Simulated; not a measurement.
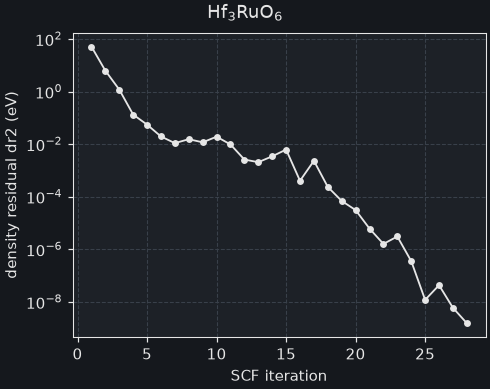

The plot shows the SCF iterations of a calculation: density residual dr2. dr2 is the charge part; the magnetisation has a residual of its own.

Hf$_{3}$RuO$_{6}$ (slab, 10 atoms in the cell), run with an electronic-structure code.

```
crystal:
  lattice:
    - [3.5665804225, 0.0, 0.0]
    - [-1.7832902112, 3.0887492505, 0.0]
    - [0.0, 0.0, 26.2802518014]
  atoms:
    - { symbol: O, position: [0.0, 0.0, 0.3234367793] }
    - { symbol: Hf, position: [0.6666666666, 0.3333333333, 0.3511391462] }
    - { symbol: O, position: [0.3333333333, 0.6666666667, 0.3788415133] }
    - { symbol: O, position: [0.6666666666, 0.3333333333, 0.4342462473] }
    - { symbol: Hf, position: [0.3336213264, 0.6672426527, 0.4614361735] }
    - { symbol: O, position: [-0.0001759128, -0.0003518256, 0.4892217483] }
    - { symbol: O, position: [0.3351618945, 0.670323789, 0.544342328] }
    - { symbol: Hf, position: [0.0032098742, 0.0064197483, 0.5721674374] }
    - { symbol: O, position: [0.6637775355, 0.3275550711, 0.5986700992] }
    - { symbol: Ru, position: [0.7891889163, 0.5783778327, 0.6660736328], spin: 4.0 }
basis:
  ecutwfc: 420
kpoints:
  mp_grid: { grid: [9, 9, 1] }
hamiltonian:
  xc: pbesol
scf:
  occupations: { method: gaussian, width: 0.05 }
  lower_state_search: "off"
output:
  forces: true
  eigenvalues: true
magnetization:
  spin_polarized: true
efield:
  axis: 3
  dipole_correction: true
  ramp_width: 0.04
```

Run as:
```bash
dft run input.yaml --threads 2 --pin off --max-ram 5120MiB --backend cpu --events-out ev --progress --plain --runs-dir out
```

### Was self-consistency reached?

The run converged; it took 28 iterations. The residual falls unevenly and jumps up by a factor of two or more twice on the way down. The program keeps the magnetisation out of the quasi-Newton mixer until iteration 7 and then restarts the mixer with it. The program put off closing at iteration 25, as the moment had not settled.

### Read the residual at the first and at the last step drawn.

It starts near 50 and ends near 2 × 10⁻⁹ eV.

Run time: the run behind this (10 atoms in its input) took 50 s on 2 threads of AMD EPYC 9R45 (Zen 5), with a peak memory of 1.2 GiB. The host was shared with other jobs. The program was a development build.
